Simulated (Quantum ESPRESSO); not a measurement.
# How phonons limit the conductivity of Sr

Sr (space group Fm3̄m, No. 225), a = 5.796 Å. Computed with LDA in Quantum ESPRESSO: phonons by linear response on 4 × 4 × 4 wavevectors and couplings interpolated to a 32 × 32 × 32 mesh.

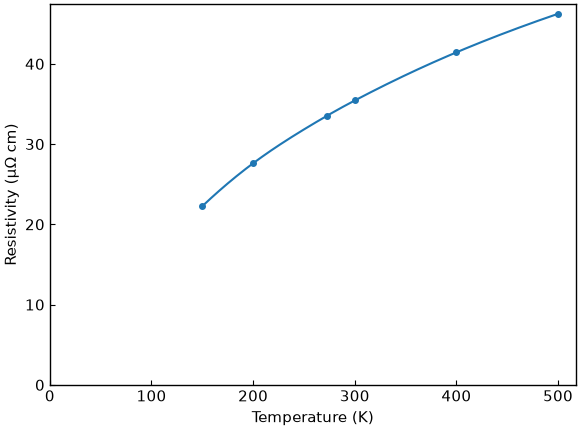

At 300 K scattering by phonons gives 35.4 μΩ cm. The measured resistivity of Sr is 13.4 μΩ cm, so the calculation is 164 % too high. Impurities, defects and surfaces, which add to the resistivity of a real sample, are left out.

Wall times in the study that this comes from, which may hold more runs than are used here (LDA, Sr, 1 atom, cutoff 925.2 eV), all on 8 MPI ranks of Arm Neoverse V2, shared host:

| program | run | k-mesh | q-mesh | fine q-mesh | dense mesh | wall time |
| --- | --- | --- | --- | --- | --- | --- |
| Quantum ESPRESSO's pw.x | SCF | 12×12×12 | – | – | – | 6.2 s |
| Quantum ESPRESSO's ph.x | phonons by linear response | 12×12×12 | 4×4×4 | – | – | 25 min |
| Quantum ESPRESSO's epw.x | resistivity from the Boltzmann equation | 8×8×8 | 4×4×4 | 16×16×16 | 32×32×32 | 5.4 min |

Each time is that of one step. Some steps read the files of earlier runs, which need not all be listed here.

[This study's Quantum ESPRESSO runs used version 7.5.]
